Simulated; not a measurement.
# Which axis? Three views of BaMg₂As₂

BaMg₂As₂, trigonal, space group P3̄m1 (No. 164); a = 4.511 Å and c = 7.765 Å. This is the relaxed structure, by PBE.

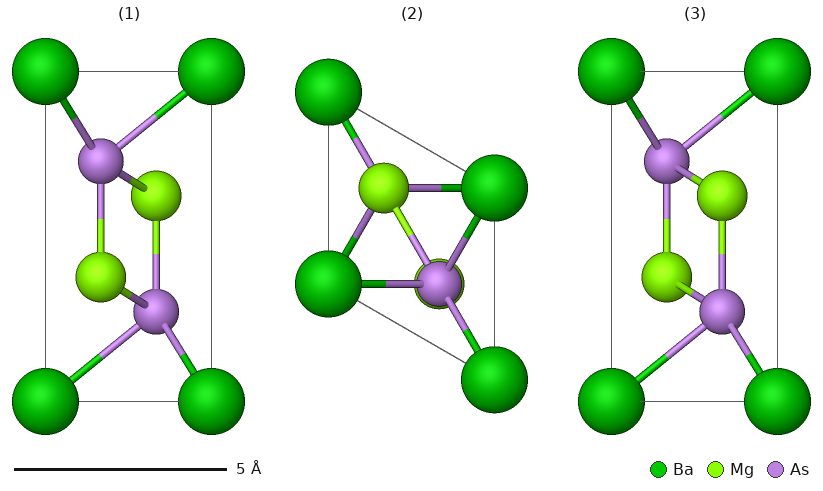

## Exercises

1. Which panel looks down c?

## Answers

1. Panel (2). Down c the outline of a hexagonal cell is a rhombus with angles of 60° and 120°, 4.51 Å on a side. The other two show rectangles of 3.91 by 7.77 Å, since a and b make an angle of 120° and so one of them is seen foreshortened.

Atoms that lie behind one another merge in such a view: the 12 balls drawn show at 8 places down a, 8 places down b and 6 places down c.

The run says nothing on whether this crystal structure is the stable one.

Cost of the run (cell relaxation, PBE, BaMg2As2, 5 atoms, k-mesh 7×7×4, cutoff 420 eV): 30 s of wall time on 1 thread of Intel Xeon Platinum 8488C (Sapphire Rapids), shared host.
